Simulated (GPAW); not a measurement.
# Bands by layer and vacuum level of trilayer MgCl2

Wanted: the bands by layer, the work function or ionisation potential, and valence spectra of trilayer MgCl2.

Method: DFT, PBEsol, PAW datasets of GPAW, plane waves, scalar-relativistic, in GPAW 26.7.0.

## Step 1: The structure

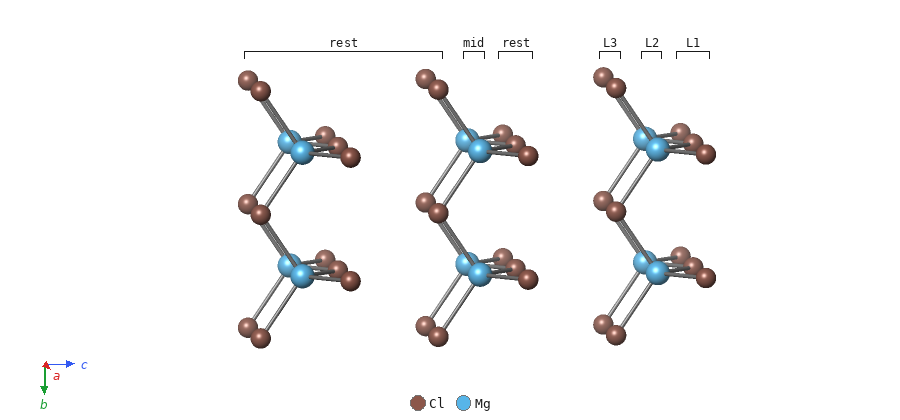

The starting structure, seen from the side, with the c axis across the page (chlorine brown, magnesium blue). 2×2×1 cells are drawn. Some periodic images of atoms are drawn too.

The cell holds 9 atoms: 6 Cl and 3 Mg. Cell: a = 3.933 Å, b = 3.933 Å, c = 28.991 Å, α = 90.0°, β = 90.0°, γ = 90.0°. It derives from MgCl2. How the cell was made: sheets cut from a layered crystal; 3 sheets. Regions: L1, 1 atom (1 Cl); L2, 1 atom (1 Mg); L3, 1 atom (1 Cl); mid, 1 atom (1 Mg); rest, 5 atoms (4 Cl and 1 Mg). Vacuum lies along c.

Coordinates:

```xyz
9
Lattice="3.9335 0.0000 0.0000 0.0000 3.9335 0.0000 0.0000 0.0000 28.9906" Properties=species:S:1:pos:R:3
Cl    0.0000    1.9667   21.4906
Mg    1.9667    1.9667   20.1596
Cl    1.9667    0.0000   18.8287
Cl    0.0000    1.9667   15.8263
Mg    1.9667    1.9667   14.4953
Cl    1.9667    0.0000   13.1643
Cl    0.0000    1.9667   10.1619
Mg    1.9667    1.9667    8.8310
Cl    1.9667    0.0000    7.5000
```

## Step 2: Relaxation

The cut or typed positions aren't at rest, and spectra shift with geometry, so the relaxation comes first.

run.py

```python
import json
import numpy as np
from ase import Atoms
from ase.parallel import paropen
from gpaw import GPAW, PW, FermiDirac, Mixer, MixerDif, setup_paths
from ase.constraints import FixAtoms
from ase.optimize import BFGS

setup_paths.insert(0, '.')
atoms = Atoms(['Cl', 'Mg', 'Cl', 'Cl', 'Mg', 'Cl', 'Cl', 'Mg', 'Cl'],
              cell=[[3.933483, 0.0, 0.0], [0.0, 3.933483, 0.0], [0.0, 0.0, 28.990613]],
              scaled_positions=[[0.0, 0.5, 0.741296], [0.5, 0.5, 0.695385], [0.5, 0.0, 0.649475], [0.0, 0.5, 0.54591], [0.5, 0.5, 0.5], [0.5, 0.0, 0.45409], [0.0, 0.5, 0.350525], [0.5, 0.5, 0.304615], [0.5, 0.0, 0.258704]],
              pbc=(True, True, True))
params = dict(mode=PW(420),
              xc='PBEsol',
              kpts={'size': (6, 6, 1), 'gamma': True},
              occupations=FermiDirac(0.02),
              nbands=-9,
              maxiter=200,
              txt='gs.txt',
              mixer=Mixer(0.05, 8, 80))
atoms.calc = calc = GPAW(**params)
opt = BFGS(atoms, trajectory='relax.traj', logfile='relax.log')
done = opt.run(fmax=0.03, steps=45)
atoms.get_potential_energy()
ef = calc.get_fermi_level()
nk, ns = len(calc.get_ibz_k_points()), calc.get_number_of_spins()
out = dict(free=atoms.get_potential_energy(force_consistent=True), ef=ef, nel=calc.get_number_of_electrons(), cell=atoms.cell[:], frac=atoms.get_scaled_positions(wrap=False),
           eig=[[calc.get_eigenvalues(k, s) for k in range(nk)] for s in range(ns)], forces=atoms.get_forces(apply_constraint=False), done=bool(done))
out['v'] = calc.get_electrostatic_potential().mean(axis=(0, 1))
with paropen('out.json', 'w') as f:
    json.dump(out, f, default=lambda a: a.tolist())
```

Started as:

```sh
gpaw-setup -f PBEsol Cl > setup.log
gpaw-setup -f PBEsol Mg > setup.log
OMP_NUM_THREADS=1 mpirun -n 4 gpaw python run.py > run.log
```

Numbers of over 12 decimals in the logs are rounded to 6 here.

What it wrote:

```text
__  _  _
 | _ |_)|_||  |
 |__||  | ||/\| - 26.7.0

units:  Angstrom and eV
cores:  4
OpenMP: True

Versions:

Paths:

Git-hashes:

OMP_NUM_THREADS: 1

Environment variables:
  GPAW_CPUPY:          False
  GPAW_DEBUG:          False
  GPAW_MPI_BACKEND:    cgpaw
  GPAW_MPI_OPTIONS:    None
  GPAW_NO_C_EXTENSION: False
  GPAW_NO_GPU_MPI:     False
  GPAW_TRACE:          False
  GPAW_USE_GPUS:       False

Input parameters:
  mode=PW(ecut=420.0),
  kpts=MonkhorstPack(size=(6, 6, 1), gamma=True),
  maxiter=200,
  mixer=Pulay(name='pulay', nmaxold=8, beta=0.05, weight=80, sigma=0.015, g_ss=None),
  nbands=-9,
  occupations=Occupations(name='fermi-dirac', width=0.02, fixmagmom=False),
  xc=XC(name='PBEsol')

Diagonalizing LCAO Hamiltonian
Converting LCAO to pw mode
   .---------.
  /|         |
 * |         |
 | |         |
 | |         |
 | |         |
 | |         |
 | |         |
 | |         |
 | |         |
 |Cl         |
 | |         |
 | |   Mg    |
 | |         |
 | |         |
 | |  Cl     |
 | |         |
 |Cl         |
 | |         |
 | |   Mg    |
 | |         |
 | |         |
 | |  Cl     |
 | |         |
 |Cl         |
 | |         |
 | |   Mg    |
[...]
| |  Cl     |
[...]
| .---------.
 |/         /
 *---------*

Atoms  # Å, Bohr magnetons
|   | symbol |        x |        y |         z |    initial magnetic moments |
|---|--------|----------|----------|-----------|-----------------------------|
| 0 |     Cl | 0.000000 | 1.966741 | 21.490625 | ( 0.0000,  0.0000,  0.0000) |
| 1 |     Mg | 1.966741 | 1.966741 | 20.159637 | ( 0.0000,  0.0000,  0.0000) |
| 2 |     Cl | 1.966741 | 0.000000 | 18.828678 | ( 0.0000,  0.0000,  0.0000) |
| 3 |     Cl | 0.000000 | 1.966741 | 15.826266 | ( 0.0000,  0.0000,  0.0000) |
| 4 |     Mg | 1.966741 | 1.966741 | 14.495306 | ( 0.0000,  0.0000,  0.0000) |
| 5 |     Cl | 1.966741 | 0.000000 | 13.164347 | ( 0.0000,  0.0000,  0.0000) |
| 6 |     Cl | 0.000000 | 1.966741 | 10.161935 | ( 0.0000,  0.0000,  0.0000) |
| 7 |     Mg | 1.966741 | 1.966741 |  8.830976 | ( 0.0000,  0.0000,  0.0000) |
| 8 |     Cl | 1.966741 | 0.000000 |  7.499988 | ( 0.0000,  0.0000,  0.0000) |

Unit cell  # Å
| periodic |        x |        y |         z |   lengths |    angles |
|----------|----------|----------|-----------|-----------|-----------|
|      yes | 3.933483 | 0.000000 |  0.000000 |  3.933483 | 90.000000 |
|      yes | 0.000000 | 3.933483 |  0.000000 |  3.933483 | 90.000000 |
|      yes | 0.000000 | 0.000000 | 28.990613 | 28.990613 | 90.000000 |

Number of symmetries: 8
Symmetry operations  # r_c * U_cc + t_c -> r_c
|   | kind |            matrix            |
|---|------|------------------------------|
| 0 |  E   |  1, 0, 0,  0, 1, 0,  0, 0, 1 |
| 1 |  σ   |  1, 0, 0,  0,-1, 0,  0, 0, 1 |
| 2 |  C2  |  0, 1, 0,  1, 0, 0,  0, 0,-1 |
| 3 |  S4  |  0, 1, 0, -1, 0, 0,  0, 0,-1 |
| 4 |  S4  |  0,-1, 0,  1, 0, 0,  0, 0,-1 |
| 5 |  C2  |  0,-1, 0, -1, 0, 0,  0, 0,-1 |
| 6 |  σ   | -1, 0, 0,  0, 1, 0,  0, 0, 1 |
| 7 |  C2  | -1, 0, 0,  0,-1, 0,  0, 0, 1 |

BZ-sampling:
  Number of BZ points: 36
  Number of IBZ points: 10

  Monkhorst-Pack size: [6, 6, 1]
  Monkhorst-Pack shift: [0.083333, 0.083333, 0.0]

K-points  # in reciprocal-cell coordinates
|   |                                coordinates |     weight |
|---|--------------------------------------------|------------|
| 0 | (  0.00000000,   0.00000000,   0.00000000) | 0.02777778 |
| 1 | (  0.16666667,   0.00000000,   0.00000000) | 0.11111111 |
| 2 | (  0.16666667,   0.16666667,   0.00000000) | 0.11111111 |
| 3 | (  0.33333333,   0.00000000,   0.00000000) | 0.11111111 |
| 4 | (  0.33333333,   0.16666667,   0.00000000) | 0.22222222 |
| 5 | (  0.33333333,   0.33333333,   0.00000000) | 0.11111111 |
| 6 | (  0.50000000,   0.00000000,   0.00000000) | 0.05555556 |
| 7 | (  0.50000000,   0.16666667,   0.00000000) | 0.11111111 |
| 8 | (  0.50000000,   0.33333333,   0.00000000) | 0.11111111 |
| 9 | (  0.50000000,   0.50000000,   0.00000000) | 0.02777778 |

Plane wave coefficients: 8833
Cutoff: 420.0 eV

Spin-components: 1 (collinear spins)
Bands:           45
Projectors:      45
Spin-degeneracy: 2
Datatype:        complex128

  Storage: CPU
  Wave functions: 63_597_600 bytes (15_899_400 per core)
  Projectors: 39_571_840 bytes (9_892_960 per core)

Parallelization:
  kpt:    2
  domain: 2
  band:   1

Density:
  Valence electrons: 72.0
  Components: 1
  Grid points: [ 20  20 140]
  Charge: 0.0  # |e|

Potential:
  Grid points: [ 20  20 140]

species:
  Cl:
    name:    Chlorine
    Z:       17.0
    valence: 7
    core:    10
    charge:  0.0  # [|e|]
    compensation charges:
      type: gauss
      rc: 0.25  # [Å]
      lmax: 2
    cutoffs:
      filter: 1.40  # [Å]
      core: 1.49  # [Å]
    projectors
    | kind |    occ | energy [eV] | rcut [Å] |
    |------|--------|-------------|----------|
    |   3s |  2.000 |     -20.615 |    0.794 |
    |   3p |  5.000 |      -8.561 |    0.794 |
    |    s |        |       6.597 |    0.794 |
    |    p |        |      18.651 |    0.794 |
    |    d |        |       0.000 |    0.794 |

    Using partial waves for Cl as LCAO basis

  Mg:
    name:    Magnesium
    Z:       12.0
    valence: 10
    core:    2
    charge:  0.0  # [|e|]
    compensation charges:
      type: gauss
      rc: 0.33  # [Å]
      lmax: 2
    cutoffs:
      filter: 1.86  # [Å]
      core: 0.54  # [Å]
    projectors
    | kind |    occ | energy [eV] | rcut [Å] |
    |------|--------|-------------|----------|
    |   2s |  2.000 |     -79.588 |    1.090 |
    |   3s |  2.000 |      -4.679 |    1.090 |
    |   2p |  6.000 |     -46.550 |    1.085 |
    |   3p |  0.000 |      -1.306 |    1.085 |
    |    d |        |       0.000 |    1.037 |

    Using partial waves for Mg as LCAO basis

Reference energy: -91529.681130  # eV

eigensolver:
  PPCG
  Converge bands: occupied
  niter=2

density mixing:
  Pulay-Mixer
  Linear mixing parameters: 0.05
  Old densities: 8
  Fourier metric: weight=80, sigma=0.015

occupation numbers:
  Fermi-Dirac:
    width: 0.0200  # eV

poisson solver:
  ecut: 3360.0  # eV

xc functional:
  name: PBEsol with 2 nearest neighbor stencil

Initialization done in: 1.890 s

convergence criteria:
- Maximum [total energy] change in last 3 cyles: 0.0005 eV / valence electron
- Maximum integral of absolute [dens]ity change: 0.0001 electrons / valence electron
- Maximum integral of absolute [eigenst]ate change: 4e-08 eV^2 / valence electron
maximum number of iterations: 200

SCF iterations
[...]
| 8 |     Cl |  1.966741 |  0.000000 |  7.701409 | ( 0.0000,  0.0000,  0.0000) |

Unit cell  # Å
| periodic |        x |        y |         z |   lengths |    angles |
|----------|----------|----------|-----------|-----------|-----------|
|      yes | 3.933483 | 0.000000 |  0.000000 |  3.933483 | 90.000000 |
|      yes | 0.000000 | 3.933483 |  0.000000 |  3.933483 | 90.000000 |
|      yes | 0.000000 | 0.000000 | 28.990613 | 28.990613 | 90.000000 |

Initialization done in: 0.181 s

convergence criteria:
- Maximum [total energy] change in last 3 cyles: 0.0005 eV / valence electron
- Maximum integral of absolute [dens]ity change: 0.0001 electrons / valence electron
- Maximum integral of absolute [eigenst]ate change: 4e-08 eV^2 / valence electron
maximum number of iterations: 200

SCF iterations
|iter     |     time |      energy | eigst |  dens |
|---------|----------|-------------|-------|-------|
|iter:   1|      17s |  -42.208391 | +0.56 |       |
|iter:   2|      18s |  -33.016743 | -0.76 | -1.00 |
|iter:   3|      19s |  -32.871291 | -1.86 | -1.64 |
|iter:   4|      19s |  -32.327156 | -1.27 | -1.70 |
|iter:   5|      20s |  -32.319581 | -1.77 | -2.09 |
|iter:   6|      20s |  -32.279781 | -1.99 | -2.00 |
|iter:   7|      21s |  -32.279876 | -3.21 | -2.38 |
|iter:   8|      22s |  -32.271731c| -2.70 | -2.41 |
|iter:   9|      22s |  -32.271166c| -3.63 | -2.89 |
|iter:  10|      23s |  -32.270925c| -4.60 | -2.99 |
|iter:  11|      23s |  -32.270743c| -4.68 | -3.14 |
|iter:  12|      24s |  -32.270757c| -4.91 | -3.45 |
|iter:  13|      25s |  -32.270723c| -5.37 | -3.54 |
|iter:  14|      25s |  -32.270724c| -6.60 | -4.07c|
|iter:  15|      26s |  -32.270724c| -6.96 | -4.12c|
|iter:  16|      27s |  -32.270724c| -7.04 | -4.39c|
|iter:  17|      27s |  -32.270724c| -7.70c| -4.90c|

Converged in 17 steps
SCF loop duration: 10.067 s (0.592 s/step)
Energy contributions relative to reference atoms: (reference = -91529.681130)

Energy contributions:
  Kinetic:          50.095714
  Coulomb:         -44.842441
  Zero:             -0.162483
  External:          0.000000
  Xc:              -37.361514
  Entropy:          -0.000000
  Spinorbit:         0.000000
  ----------------------------
  Free energy:     -32.270724
  Extrapolated:    -32.270724

dipole moment: (-44.187394, -44.187394, -0.000190)  # |e|*Ang

Fermi level: -1.195
Eigenvalues  # (at kpt = [0.000, 0.000, 0.000])
| band index |      eig [eV] | occ [0-2] |
|------------|---------------|-----------|
[...]
|        ... |               |           |
[...]
Gap: 5.350 eV
Transition (v -> c):
  (s=0, k=4, n=35, [0.33, 0.17, 0.00]) -> (s=0, k=0, n=36, [0.00, 0.00, 0.00])
Direct/indirect transitions are different
Direct gap: 5.396 eV
Transition at: (s=0, k=0, n=35, [0.00, 0.00, 0.00])

Forces  # eV/Ang
|        x |       y |        z |
|----------|---------|----------|
[...]
Force computation time: 0.099  # s
   .---------.
  /|         |
 * |         |
[...]
|Cl         |
[...]
| |   Mg    |
[...]
| |  Cl     |
[...]
|Cl         |
[...]
| |   Mg    |
[...]
| |  Cl     |
[...]
|Cl         |
[...]
| |   Mg    |
 | |         |
 | |         |
 | |  Cl     |
 | |         |
 | |         |
 | |         |
 | |         |
 | |         |
 | |         |
 | .---------.
 |/         /
 *---------*

Atoms  # Å, Bohr magnetons
|   | symbol |         x |         y |         z |    initial magnetic moments |
|---|--------|-----------|-----------|-----------|-----------------------------|
| 0 |     Cl |  0.000000 |  1.966741 | 21.469325 | ( 0.0000,  0.0000,  0.0000) |
| 1 |     Mg |  1.966741 |  1.966741 | 20.158075 | ( 0.0000,  0.0000,  0.0000) |
| 2 |     Cl |  1.966741 | -0.000000 | 18.848049 | ( 0.0000,  0.0000,  0.0000) |
| 3 |     Cl | -0.000000 |  1.966741 | 15.806226 | ( 0.0000,  0.0000,  0.0000) |
| 4 |     Mg |  1.966741 |  1.966741 | 14.495306 | ( 0.0000,  0.0000,  0.0000) |
| 5 |     Cl |  1.966741 |  0.000000 | 13.184387 | ( 0.0000,  0.0000,  0.0000) |
| 6 |     Cl |  0.000000 |  1.966741 | 10.142564 | ( 0.0000,  0.0000,  0.0000) |
| 7 |     Mg |  1.966741 |  1.966741 |  8.832538 | ( 0.0000,  0.0000,  0.0000) |
| 8 |     Cl |  1.966741 |  0.000000 |  7.521288 | ( 0.0000,  0.0000,  0.0000) |

Unit cell  # Å
| periodic |        x |        y |         z |   lengths |    angles |
|----------|----------|----------|-----------|-----------|-----------|
|      yes | 3.933483 | 0.000000 |  0.000000 |  3.933483 | 90.000000 |
|      yes | 0.000000 | 3.933483 |  0.000000 |  3.933483 | 90.000000 |
|      yes | 0.000000 | 0.000000 | 28.990613 | 28.990613 | 90.000000 |

Initialization done in: 0.180 s

convergence criteria:
- Maximum [total energy] change in last 3 cyles: 0.0005 eV / valence electron
- Maximum integral of absolute [dens]ity change: 0.0001 electrons / valence electron
- Maximum integral of absolute [eigenst]ate change: 4e-08 eV^2 / valence electron
maximum number of iterations: 200

SCF iterations
|iter     |     time |      energy | eigst |  dens |
|---------|----------|-------------|-------|-------|
|iter:   1|      28s |  -35.116959 | -0.53 |       |
|iter:   2|      28s |  -34.626996 | -1.61 | -1.50 |
|iter:   3|      29s |  -32.989243 | -0.54 | -1.56 |
|iter:   4|      29s |  -32.990408 | -1.91 | -1.89 |
|iter:   5|      30s |  -32.840896 | -2.14 | -1.95 |
|iter:   6|      31s |  -32.764008 | -2.06 | -2.32 |
|iter:   7|      31s |  -32.738663 | -3.06 | -2.18 |
|iter:   8|      32s |  -32.735219c| -3.01 | -2.49 |
|iter:   9|      32s |  -32.734993c| -4.58 | -2.79 |
|iter:  10|      33s |  -32.733604c| -3.54 | -2.82 |
|iter:  11|      34s |  -32.733595c| -4.88 | -3.36 |
|iter:  12|      34s |  -32.733565c| -5.69 | -3.42 |
|iter:  13|      35s |  -32.733557c| -5.78 | -3.68 |
|iter:  14|      35s |  -32.733558c| -6.37 | -3.97 |
|iter:  15|      36s |  -32.733556c| -6.70 | -4.09c|
|iter:  16|      37s |  -32.733556c| -7.59c| -4.60c|

Converged in 16 steps
SCF loop duration: 9.413 s (0.588 s/step)
Energy contributions relative to reference atoms: (reference = -91529.681130)

Energy contributions:
  Kinetic:          27.018705
  Coulomb:         -26.733592
  Zero:             -0.143180
  External:          0.000000
  Xc:              -32.875489
  Entropy:          -0.000000
  Spinorbit:         0.000000
  ----------------------------
  Free energy:     -32.733556
  Extrapolated:    -32.733556

dipole moment: (-44.194647, -44.194647, 0.000424)  # |e|*Ang

Fermi level: -3.558
Eigenvalues  # (at kpt = [0.000, 0.000, 0.000])
| band index |      eig [eV] | occ [0-2] |
|------------|---------------|-----------|
[...]
|        ... |               |           |
[...]
|         37 |         1.232 |     0.000 |
|         38 |         1.692 |     0.000 |
|         39 |         2.301 |     0.000 |
|         40 |         2.396 |     0.000 |
|         41 |         2.430 |     0.000 |
|         42 |         3.658 |     0.000 |
|         43 |         3.891 |     0.000 |
|         44 |         4.483 |     0.000 |

Gap: 4.963 eV
Transition (v -> c):
  (s=0, k=6, n=35, [0.50, 0.00, 0.00]) -> (s=0, k=0, n=36, [0.00, 0.00, 0.00])
Direct/indirect transitions are different
Direct gap: 5.017 eV
Transition at: (s=0, k=0, n=35, [0.00, 0.00, 0.00])

Forces  # eV/Ang
|        x |       y |        z |
|----------|---------|----------|
[...]
|  0.00000 | 0.00000 | -0.00198 |  # Mg   1
|  0.00000 | 0.00000 | -0.00098 |  # Cl   2
| -0.00000 | 0.00000 |  0.00082 |  # Cl   3
|  0.00000 | 0.00000 |  0.00000 |  # Mg   4
|  0.00000 | 0.00000 | -0.00082 |  # Cl   5
|  0.00000 | 0.00000 |  0.00098 |  # Cl   6
|  0.00000 | 0.00000 |  0.00198 |  # Mg   7
|  0.00000 | 0.00000 |  0.00841 |  # Cl   8

Force computation time: 0.099  # s
```

It took 40 s on 4 MPI ranks of AMD EPYC 9R45, shared host.

Relaxation path:

| step | energy less that of the first step (eV) | largest force (eV/Å) |
| --- | --- | --- |
| 1 | 0.0000 | 0.1001 |
| 2 | -0.0008 | 0.1076 |
| 3 | 0.4568 | 0.9467 |
| 4 | -0.0061 | 0.0084 |

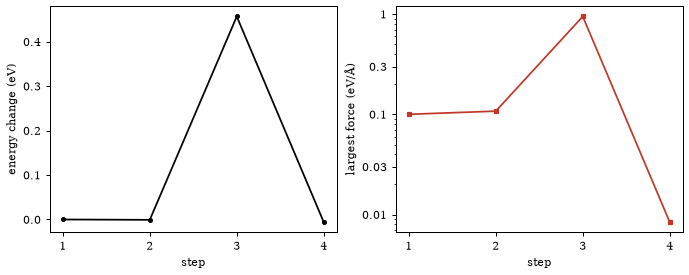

Energy and largest force along the relaxation.

The atoms that moved most (Å):

| atom | dx | dy | dz | length |
| --- | --- | --- | --- | --- |
| Cl1 | 0.000 | 0.000 | -0.021 | 0.021 |
| Cl9 | 0.000 | 0.000 | 0.021 | 0.021 |
| Cl6 | 0.000 | 0.000 | 0.020 | 0.020 |
| Cl4 | 0.000 | 0.000 | -0.020 | 0.020 |
| Cl7 | 0.000 | 0.000 | -0.019 | 0.019 |
| Cl3 | 0.000 | 0.000 | 0.019 | 0.019 |

The relaxed structure:

```xyz
9
Lattice="3.9335 0.0000 0.0000 0.0000 3.9335 0.0000 0.0000 0.0000 28.9906" Properties=species:S:1:pos:R:3
Cl    0.0000    1.9667   21.4693
Mg    1.9667    1.9667   20.1581
Cl    1.9667    0.0000   18.8480
Cl    0.0000    1.9667   15.8062
Mg    1.9667    1.9667   14.4953
Cl    1.9667    0.0000   13.1844
Cl    0.0000    1.9667   10.1426
Mg    1.9667    1.9667    8.8325
Cl    1.9667    0.0000    7.5213
```

Numbers from this step:

| Property | Result |
| --- | --- |
| free energy | -32.73 eV |
| Fermi energy | -3.558 eV |
| gap on the k-mesh | 4.963 eV |
| ionisation potential, upper face | 8.048 eV |
| upper vacuum level less the lowest empty level (Kohn–Sham affinity) | 3.084 eV |
| ionisation potential, lower face | 8.048 eV |

The relaxation ends 0.7 meV an atom lower, with a reported largest force of 0.0084 eV/Å.

(Part 1 of 2 ends here.)

[Logs are printed without paths, hosts, clocks, repeated set-up lines and the standing remarks that a program may print on its own settings, such as how far it seeks lower states.]

[Hosts, paths, dates, database ids (printed as entryN), source tags and the programs' standing remarks are cut or masked in the printed files.]

[Maps of the electrostatic potential energy from the unnamed code leave out the sawtooth potential of an applied field or a dipole correction, so their vacuum need not be flat; work functions include it.]
